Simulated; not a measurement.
**HfN: geometry relaxation (part 1 of 2)**

HfN (2 atoms in the cell), computed with DFT PBE, scalar-relativistic, plane waves, PAW, no spin polarisation.

The structure derives from an entry of the Crystallography Open Database. It belongs to a series of runs on one base structure; here: relaxed at -3 GPa. Figures and captions count atoms from 1; the log counts them from 0 in places.

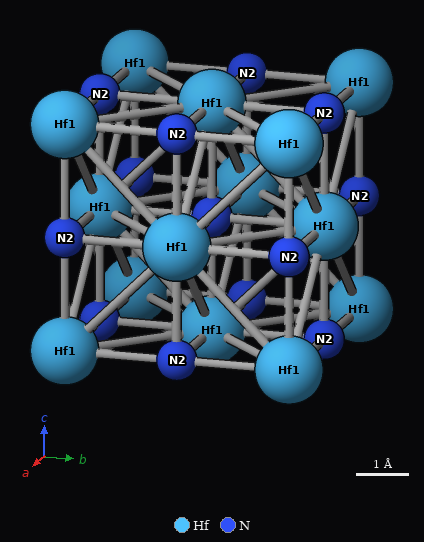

**Figure 1.** The input geometry (ball-and-stick view of the cell 4 times as large as that of the calculation, set on its symmetry axes, seen slightly off an axis; atoms are numbered from 1 in the order of the input). Near neighbours in the crystal (not all of them lie inside the picture): Hf has 12 Hf at 3.22 Å and 6 N at 2.27 Å; N has 6 Hf at 2.27 Å.

**Input**
```yaml
crystal:
  lattice:
    - [0.0, 2.2743602401, 2.2743602401]
    - [2.2743602401, 0.0, 2.2743602401]
    - [2.2743602401, 2.2743602401, 0.0]
  atoms:
    - { symbol: Hf, position: [0.0, 0.0, 0.0] }
    - { symbol: "N", position: [0.5, 0.5, 0.5] }
basis:
  ecutwfc: 420
kpoints:
  mp_grid: { grid: [16, 16, 16] }
hamiltonian:
  xc: pbe
scf:
  occupations: { method: fermi_dirac, width: 0.15 }
output:
  forces: true
  stress: true
  eigenvalues: true
  write_density: true
  write_potential: true
  elf: true
  volumetric_format: npy
relax:
  adjacent_minimum: "off"
  f_tol: 0.001
  max_steps: 60
  cell: { stress_tol: 0.02, p_target: -3.0 }
```

Hardware: 1 thread of Intel Xeon @ 2.90GHz (Ice Lake), 64 GiB of memory available, shared host.

Command:
```bash
dft run input.yaml --threads 1 --pin off --max-ram 3072MiB --backend cpu --events-out ev --progress --plain --runs-dir out
```

**What the program printed**
```
Engine: dft, x86_64-unknown-linux-gnu
Pseudopotentials: kind: paw
Pseudopotential: Hf, paw, valence charge 26, recommended cutoff 420 eV (normal), Hf.paw
Pseudopotential: N, paw, valence charge 5, recommended cutoff 420 eV (normal), N.paw
Functional definition: PBE
  parameter kappa = 0.804
  parameter beta = 0.06672455060314922
  exchange = pbe_x(kappa = kappa, mu = beta*pi^2/3)
  correlation = pbe_c(beta = beta)
Crystal: 2 atoms, lattice volume = 23.529 Å³
Basis set: ecut = 420 eV, 459 PW (Γ), exchange–correlation on 48×48×48 points (8 copies of the dense FFT grid, shifted against one another)
Bands: 20, of which v1, the nominal top of the filled ones, is band 16 counted from 1 (15 counted from 0)
Symmetry: 48 space group operations
Space group: Fm-3m (ITA 225), of the structure as read, at distance tolerance 2.9e-5 Å
k-points: 145 of 4096
Non-local potential: Hf, projectors of the file, l = 0: 3, l = 1: 2, l = 2: 2, l = 3: 3
Non-local potential: N, projectors of the file, l = 0: 2, l = 1: 2, l = 2: 1
PAW form: soft (Blöchl's): semilocal exchange-correlation on the pseudo side does not see the compensation charge
PAW one-centre angular grid: Hf, 590 points (default); XC on 64 Gauss nodes
PAW one-centre angular grid: N, 110 points (default); XC on 64 Gauss nodes
Initial density: superposition of atomic densities (neutral atoms: chi_scale 0, normalization atom), corrected by the library's trained network
Initial wavefunctions: pseudopotential atomic-orbital guess
Functional: x = pbe(κ = 0.804, μ = 0.2195149727645171), c = pbe(β = 0.06672455060314922)
SCF iter   1: F=—  HF=-16108.713948 eV  |F-HF|=—  |Δ(HF+E_count)|=         —  Δρ=5.72e-3  dr2=9.54e-3  ethr=1.77e-3  ⟨swp⟩=4.7  Hψ=11764  notcnv=0
preconditioner: auto → Kerker (q_TF=auto, 2.857 Å⁻¹)  [metal: Δε(μ)=0.010 eV  Ē_g=18.930 eV  σ=0.150 eV  W_gap=0.02  n_scr=14 (ndim 8)  ℏωp=41.2 eV  f_vac=0.000  D(μ)=0.60/eV (n_scr^D=0)]
SCF iter   2: F=—  HF=-16108.711546 eV  |F-HF|=—  |Δ(HF+E_count)|=   2.40e-3  Δρ=1.35e-3  dr2=4.52e-4  ethr=3.08e-5  ⟨swp⟩=1.8  Hψ=4333  notcnv=0
SCF iter   3: F=—  HF=-16108.711407 eV  |F-HF|=—  |Δ(HF+E_count)|=   1.38e-4  Δρ=7.44e-4  dr2=8.84e-5  ethr=1.46e-6  ⟨swp⟩=2.4  Hψ=4589  notcnv=0
SCF iter   4: F=—  HF=-16108.711394 eV  |F-HF|=—  |Δ(HF+E_count)|=   1.39e-5  Δρ=3.54e-4  dr2=1.24e-5  ethr=2.85e-7  ⟨swp⟩=2.0  Hψ=5173  notcnv=0
SCF iter   5: F=—  HF=-16108.711381 eV  |F-HF|=—  |Δ(HF+E_count)|=   1.28e-5  Δρ=7.63e-5  dr2=6.05e-7  ethr=4.01e-8  ⟨swp⟩=3.3  Hψ=6267  notcnv=0
SCF iter   6: F=-16108.711381 eV  HF=-16108.711381 eV  |F-HF|=1.86e-8  |Δ(HF+E_count)|=   1.77e-7  Δρ=8.14e-6  dr2=7.50e-9  ethr=3.23e-10  ⟨swp⟩=10.2  Hψ=23485  notcnv=0
SCF 1 converged in 6 iterations: F = -16108.711381 eV  dr2 = 7.50e-9
  Residual-converged pass: ⟨swp⟩=1.0  Hψ=3484  notcnv=0  max |occ|·‖R‖ = 7.0e-9 eV (tolerance 1.0e-8 eV)  dr2=7.50e-9  dr2_onsite=3.09e-8  max |Δocc| = 1.8e-10
  greatest PAW one-centre occupation: 0.998 electrons in one spin orbital (limit 2), on the Hf atom at site 0 (counted from 0), in its partial waves of l = 0
relax step   1: F+E_penalty+E_count = -16108.71138057 eV  Δ(F+E_penalty+E_count) = +0.000e0 eV  max|allowed force component| = 6.804e-30 eV/Å  Δτ_max = 0.0000 Å  P = +0.002 GPa  Ω = 23.529 Å³  (6 SCF iters, dr2 threshold 1.00e-7 eV, accepted)
Crystal: 2 atoms, lattice volume = 23.945 Å³
Initial density: handed on by an earlier stage of this run
Initial wavefunctions: those handed on with the density
iter 1 solved again at ethr=4.56e-6 eV; its pass at ethr=3.10e-3 eV (dr2=1.41e-3 eV) is discarded
SCF iter   1: F=—  HF=-16108.704518 eV  |F-HF|=—  |Δ(HF+E_count)|=         —  Δρ=2.32e-3  dr2=1.29e-3  ethr=4.56e-6  ⟨swp⟩=2.0  Hψ=14275  notcnv=0
preconditioner: auto → Kerker (q_TF=auto, 2.848 Å⁻¹)  [metal: Δε(μ)=0.004 eV  Ē_g=18.879 eV  σ=0.150 eV  W_gap=0.01  n_scr=14 (ndim 8)  ℏωp=40.9 eV  f_vac=0.000  D(μ)=0.61/eV (n_scr^D=0)]
SCF iter   2: F=—  HF=-16108.704236 eV  |F-HF|=—  |Δ(HF+E_count)|=   2.82e-4  Δρ=5.48e-4  dr2=6.75e-5  ethr=4.16e-6  ⟨swp⟩=2.0  Hψ=3805  notcnv=0
SCF iter   3: F=—  HF=-16108.704232 eV  |F-HF|=—  |Δ(HF+E_count)|=   3.32e-6  Δρ=2.94e-4  dr2=1.85e-5  ethr=2.18e-7  ⟨swp⟩=2.0  Hψ=5042  notcnv=0
SCF iter   4: F=—  HF=-16108.704234 eV  |F-HF|=—  |Δ(HF+E_count)|=   1.95e-6  Δρ=1.69e-4  dr2=7.24e-6  ethr=5.96e-8  ⟨swp⟩=2.0  Hψ=4640  notcnv=0
SCF iter   5: F=—  HF=-16108.704231 eV  |F-HF|=—  |Δ(HF+E_count)|=   3.38e-6  Δρ=2.93e-5  dr2=1.82e-7  ethr=6.45e-10  ⟨swp⟩=7.0  Hψ=21254  notcnv=0
SCF iter   6: F=—  HF=-16108.704232 eV  |F-HF|=—  |Δ(HF+E_count)|=   5.57e-7  Δρ=1.73e-5  dr2=6.32e-8  ethr=5.88e-10  ⟨swp⟩=9.2  Hψ=23283  notcnv=0
SCF iter   7: F=-16108.704232 eV  HF=-16108.704232 eV  |F-HF|=2.82e-9  |Δ(HF+E_count)|=   3.47e-8  Δρ=5.57e-6  dr2=4.69e-9  ethr=2.04e-10  ⟨swp⟩=9.4  Hψ=20432  notcnv=0
SCF 2 converged in 7 iterations: F = -16108.704232 eV  dr2 = 4.69e-9
relax step   2: F+E_penalty+E_count = -16108.70423152 eV  Δ(F+E_penalty+E_count) = +7.149e-3 eV  max|allowed force component| = 5.777e-30 eV/Å  Δτ_max = 0.0000 Å  P = -4.492 GPa  Ω = 23.945 Å³  energy of the carried Pulay correction = -1.230e-3 eV  (7 SCF iters, dr2 threshold 2.00e-7 eV, accepted)
Crystal: 2 atoms, lattice volume = 23.806 Å³
iter 1 solved again at ethr=4.75e-7 eV; its pass at ethr=3.10e-3 eV (dr2=1.47e-4 eV) is discarded
SCF iter   1: F=—  HF=-16108.707961 eV  |F-HF|=—  |Δ(HF+E_count)|=         —  Δρ=7.61e-4  dr2=1.37e-4  ethr=4.75e-7  ⟨swp⟩=2.0  Hψ=13974  notcnv=0
preconditioner: auto → Kerker (q_TF=auto, 2.851 Å⁻¹)  [metal: Δε(μ)=0.005 eV  Ē_g=18.895 eV  σ=0.150 eV  W_gap=0.01  n_scr=14 (ndim 8)  ℏωp=41.0 eV  f_vac=0.000  D(μ)=0.61/eV (n_scr^D=0)]
SCF iter   2: F=—  HF=-16108.707926 eV  |F-HF|=—  |Δ(HF+E_count)|=   3.52e-5  Δρ=1.83e-4  dr2=7.38e-6  ethr=4.43e-7  ⟨swp⟩=2.0  Hψ=3814  notcnv=0
SCF iter   3: F=—  HF=-16108.707926 eV  |F-HF|=—  |Δ(HF+E_count)|=   9.83e-8  Δρ=9.74e-5  dr2=2.01e-6  ethr=2.38e-8  ⟨swp⟩=2.0  Hψ=5036  notcnv=0
SCF iter   4: F=—  HF=-16108.707926 eV  |F-HF|=—  |Δ(HF+E_count)|=   2.61e-7  Δρ=5.40e-5  dr2=7.23e-7  ethr=6.49e-9  ⟨swp⟩=2.0  Hψ=4640  notcnv=0
SCF iter   5: F=-16108.707926 eV  HF=-16108.707926 eV  |F-HF|=3.06e-8  |Δ(HF+E_count)|=   4.42e-7  Δρ=1.09e-5  dr2=2.41e-8  ethr=6.45e-10  ⟨swp⟩=6.5  Hψ=20361  notcnv=0
SCF 3 converged in 5 iterations: F = -16108.707926 eV  dr2 = 2.41e-8
relax step   3: F+E_penalty+E_count = -16108.70792580 eV  Δ(F+E_penalty+E_count) = -3.694e-3 eV  max|allowed force component| = 4.076e-30 eV/Å  Δτ_max = 0.0000 Å  P = -3.029 GPa  Ω = 23.806 Å³  energy of the carried Pulay correction = -8.193e-4 eV  (5 SCF iters, dr2 threshold 2.00e-7 eV, accepted)
Crystal: 2 atoms, lattice volume = 23.803 Å³
iter 1 solved again at ethr=3.63e-10 eV; its pass at ethr=3.10e-3 eV (dr2=1.13e-7 eV) is discarded
SCF iter   1: F=—  HF=-16108.707990 eV  |F-HF|=—  |Δ(HF+E_count)|=         —  Δρ=2.16e-5  dr2=1.09e-7  ethr=3.63e-10  ⟨swp⟩=2.0  Hψ=13923  notcnv=0
preconditioner: auto → Kerker (q_TF=auto, 2.851 Å⁻¹)  [metal: Δε(μ)=0.003 eV  Ē_g=18.899 eV  σ=0.150 eV  W_gap=0.01  n_scr=14 (ndim 8)  ℏωp=41.0 eV  f_vac=0.000  D(μ)=0.61/eV (n_scr^D=0)]
SCF iter   2: F=—  HF=-16108.707985 eV  |F-HF|=—  |Δ(HF+E_count)|=   4.92e-6  Δρ=9.21e-6  dr2=1.99e-8  ethr=3.53e-10  ⟨swp⟩=2.0  Hψ=5093  notcnv=0
SCF iter   3: F=—  HF=-16108.707985 eV  |F-HF|=—  |Δ(HF+E_count)|=   1.79e-8  Δρ=6.74e-6  dr2=7.42e-9  ethr=6.41e-11  ⟨swp⟩=2.0  Hψ=5167  notcnv=0
SCF iter   4: F=-16108.707985 eV  HF=-16108.707985 eV  |F-HF|=1.33e-9  |Δ(HF+E_count)|=  1.78e-10  Δρ=1.96e-6  dr2=6.50e-10  ethr=6.64e-12  ⟨swp⟩=5.5  Hψ=17390  notcnv=0
SCF 4 converged in 4 iterations: F = -16108.707985 eV  dr2 = 6.50e-10
relax step   4: F+E_penalty+E_count = -16108.70798512 eV  Δ(F+E_penalty+E_count) = -5.931e-5 eV  max|allowed force component| = 2.787e-29 eV/Å  Δτ_max = 0.0000 Å  P = -2.999 GPa  Ω = 23.803 Å³  energy of the carried Pulay correction = -8.113e-4 eV  (4 SCF iters, dr2 threshold 2.06e-9 eV, accepted)
Initial wavefunctions: pseudopotential atomic-orbital guess (no wavefunctions were taken with the density)
iter 1 solved again at ethr=1.03e-8 eV; its pass at ethr=3.10e-3 eV (dr2=3.18e-6 eV) is discarded
SCF iter   1: F=—  HF=-16108.708893 eV  |F-HF|=—  |Δ(HF+E_count)|=         —  Δρ=6.75e-5  dr2=1.75e-7  ethr=1.03e-8  ⟨swp⟩=3.9  Hψ=22106  notcnv=0
preconditioner: auto → Kerker (q_TF=auto, 2.851 Å⁻¹)  [metal: Δε(μ)=0.003 eV  Ē_g=18.898 eV  σ=0.150 eV  W_gap=0.01  n_scr=14 (ndim 8)  ℏωp=41.0 eV  f_vac=0.000  D(μ)=0.61/eV (n_scr^D=0)]
SCF iter   2: F=—  HF=-16108.708888 eV  |F-HF|=—  |Δ(HF+E_count)|=   4.78e-6  Δρ=3.57e-5  dr2=6.06e-8  ethr=5.63e-10  ⟨swp⟩=2.1  Hψ=5212  notcnv=0
SCF iter   3: F=—  HF=-16108.708888 eV  |F-HF|=—  |Δ(HF+E_count)|=   7.39e-8  Δρ=1.88e-5  dr2=1.47e-8  ethr=1.96e-10  ⟨swp⟩=2.2  Hψ=4726  notcnv=0
SCF iter   4: F=—  HF=-16108.708888 eV  |F-HF|=—  |Δ(HF+E_count)|=   2.93e-8  Δρ=1.86e-6  dr2=4.46e-10  ethr=4.74e-11  ⟨swp⟩=2.0  Hψ=4602  notcnv=0
SCF iter   5: F=—  HF=-16108.708888 eV  |F-HF|=—  |Δ(HF+E_count)|=  9.09e-11  Δρ=4.26e-7  dr2=2.76e-11  ethr=1.44e-12  ⟨swp⟩=2.1  Hψ=5213  notcnv=0
SCF iter   6: F=—  HF=-16108.708888 eV  |F-HF|=—  |Δ(HF+E_count)|=  8.91e-11  Δρ=1.87e-7  dr2=2.74e-12  ethr=1.00e-12  ⟨swp⟩=6.9  Hψ=15215  notcnv=0
SCF iter   7: F=-16108.708888 eV  HF=-16108.708888 eV  |F-HF|=3.64e-12  |Δ(HF+E_count)|=  5.46e-12  Δρ=3.21e-8  dr2=1.62e-13  ethr=1.00e-12  ⟨swp⟩=5.7  Hψ=12316  notcnv=0
SCF 5 converged in 7 iterations: F = -16108.708888 eV  dr2 = 1.62e-13
relax step   5: F+E_penalty+E_count = -16108.70888791 eV  Δ(F+E_penalty+E_count) = -9.028e-4 eV  max|allowed force component| = 2.314e-29 eV/Å  Δτ_max = 0.0000 Å  P = -2.958 GPa  Ω = 23.803 Å³  stress off target by 4.16e-2 GPa  SCF on the basis re-selected at this cell (its energy is not comparable with the rows above)  (7 SCF iters)
basis re-selected at this cell: Δ(F+E_penalty+E_count) = -9.028e-4 eV, ΔP = +0.041 GPa vs the last step (what re-selecting the basis moved, of the pressure what is left beyond the Pulay correction that the steps carried, after the strain that the cell walked since its last selection, with what the two solves' SCF thresholds leave and, on support functions, any second-order correction that the steps lacked; it is no measure of the basis error at this ecutwfc). This SCF's stress stands 4.16e-2 GPa from its target on what of the cell is left free (relax.cell.stress_tol is 2.00e-2 GPa) and its largest allowed force component is 2.31e-29 eV/Å (relax.f_tol is 1.00e-3 eV/Å): not within both, so this SCF does not close the relaxation
Crystal: 2 atoms, lattice volume = 23.807 Å³
iter 1 solved again at ethr=3.53e-10 eV; its pass at ethr=3.10e-3 eV (dr2=1.09e-7 eV) is discarded
SCF iter   1: F=—  HF=-16108.708811 eV  |F-HF|=—  |Δ(HF+E_count)|=         —  Δρ=2.07e-5  dr2=1.01e-7  ethr=3.53e-10  ⟨swp⟩=2.0  Hψ=13966  notcnv=0
SCF iter   2: F=—  HF=-16108.708806 eV  |F-HF|=—  |Δ(HF+E_count)|=   5.00e-6  Δρ=5.12e-6  dr2=5.86e-9  ethr=3.27e-10  ⟨swp⟩=2.0  Hψ=3902  notcnv=0
SCF iter   3: F=-16108.708806 eV  HF=-16108.708806 eV  |F-HF|=2.02e-10  |Δ(HF+E_count)|=  9.09e-11  Δρ=2.64e-6  dr2=1.46e-9  ethr=1.39e-11  ⟨swp⟩=7.3  Hψ=16964  notcnv=0
SCF 6 converged in 3 iterations: F = -16108.708806 eV  dr2 = 1.46e-9
relax step   6: F+E_penalty+E_count = -16108.70880627 eV  Δ(F+E_penalty+E_count) = +8.164e-5 eV  max|allowed force component| = 1.078e-29 eV/Å  Δτ_max = 0.0000 Å  P = -2.999 GPa  Ω = 23.807 Å³  energy of the carried Pulay correction = -1.090e-5 eV  (3 SCF iters, dr2 threshold 4.32e-9 eV, accepted)
iter 1 solved again at ethr=8.45e-9 eV; its pass at ethr=3.10e-3 eV (dr2=2.62e-6 eV) is discarded
SCF iter   1: F=—  HF=-16108.708811 eV  |F-HF|=—  |Δ(HF+E_count)|=         —  Δρ=2.70e-6  dr2=1.53e-9  ethr=8.45e-9  ⟨swp⟩=3.9  Hψ=22214  notcnv=0
SCF iter   2: F=—  HF=-16108.708806 eV  |F-HF|=—  |Δ(HF+E_count)|=   4.98e-6  Δρ=1.98e-6  dr2=9.38e-10  ethr=4.93e-12  ⟨swp⟩=3.0  Hψ=6166  notcnv=0
SCF iter   3: F=—  HF=-16108.708806 eV  |F-HF|=—  |Δ(HF+E_count)|=  1.64e-11  Δρ=9.01e-7  dr2=1.89e-10  ethr=3.03e-12  ⟨swp⟩=2.2  Hψ=4713  notcnv=0
SCF iter   4: F=—  HF=-16108.708806 eV  |F-HF|=—  |Δ(HF+E_count)|=  1.58e-10  Δρ=2.40e-7  dr2=1.00e-11  ethr=1.00e-12  ⟨swp⟩=2.7  Hψ=5575  notcnv=0
SCF iter   5: F=—  HF=-16108.708806 eV  |F-HF|=—  |Δ(HF+E_count)|=  2.00e-11  Δρ=1.36e-7  dr2=3.30e-12  ethr=1.00e-12  ⟨swp⟩=6.5  Hψ=14591  notcnv=0
SCF iter   6: F=-16108.708806 eV  HF=-16108.708806 eV  |F-HF|=1.82e-12  |Δ(HF+E_count)|=  9.09e-12  Δρ=7.64e-8  dr2=8.51e-13  ethr=1.00e-12  ⟨swp⟩=5.4  Hψ=12827  notcnv=0
SCF 7 converged in 6 iterations: F = -16108.708806 eV  dr2 = 8.51e-13
relax step   7: F+E_penalty+E_count = -16108.70880627 eV  Δ(F+E_penalty+E_count) = -1.055e-10 eV  max|allowed force component| = 3.254e-30 eV/Å  Δτ_max = 0.0000 Å  P = -2.998 GPa  Ω = 23.807 Å³  stress off target by 1.77e-3 GPa  SCF on the basis re-selected at this cell (its energy is not comparable with the rows above)  (6 SCF iters)
```

Cost: the PBE cell relaxation behind this (2 atoms in its input) took 34 s of wall time on one thread of Intel Xeon Platinum 8375C (Ice Lake). The machine was shared with other jobs. The program was a development build.
